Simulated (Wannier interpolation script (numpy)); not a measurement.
# Fe₄N: anomalous Hall effect against filling

Fe₄N in the cubic space group Pm3̄m; a = 3.674 Å. The ferromagnetic state has a spin moment of 9.34 μB a primitive cell. Bands with spin–orbit coupling from PBE in Quantum ESPRESSO were turned into Wannier functions on 4 × 4 × 4 k-points and interpolated to 56 × 56 × 56 for the sum, with Fermi occupations at 300 K. Moments lie along a body diagonal of the cube. The conductivity is counted along the magnetisation, which points against the majority spins.

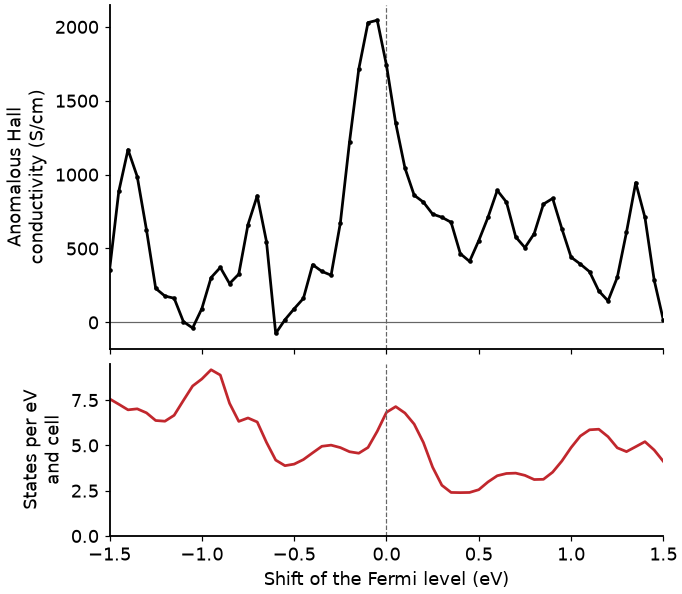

## Exercises

1. What anomalous Hall conductivity does the plot give for the neutral crystal?
2. Where does the curve lie farthest from zero?
3. Would a small change of filling matter?

## Answers

1. 1740 S/cm.
2. At −0.05 eV, where it reaches 2040 S/cm.
3. Yes: within ±0.1 eV the value runs from 1040 to 2040 S/cm.

Other potentials or Wannier functions can move such values by a tenth or more. Small kinks in the curve can come from the finite mesh. The bands are held fixed while the Fermi level moves. The sum holds the intrinsic contribution only, without scattering.

Values given without a source come from calculations.

Wall times in the study that this comes from, which may hold more runs than are used here (PBE, spin-orbit, Fe4N, 5 atoms, cutoff 1047.6 eV), on shared hosts:

| program | run | k-mesh | hardware | wall time |
| --- | --- | --- | --- | --- |
| Quantum ESPRESSO's pw.x | SCF | 6×6×6 | 4 MPI ranks of Arm Neoverse V1 | 3.4 min |
| Quantum ESPRESSO's pw.x | states at fixed density | 4×4×4 | 4 MPI ranks of Arm Neoverse V1 | 10 min |
| Wannier interpolation script | sums over meshes up to 56×56×56 | 4×4×4 | 4 threads of Arm Neoverse V1 | 4.4 min |

Each time is that of one step. Some steps read the files of earlier runs, which need not all be listed here.
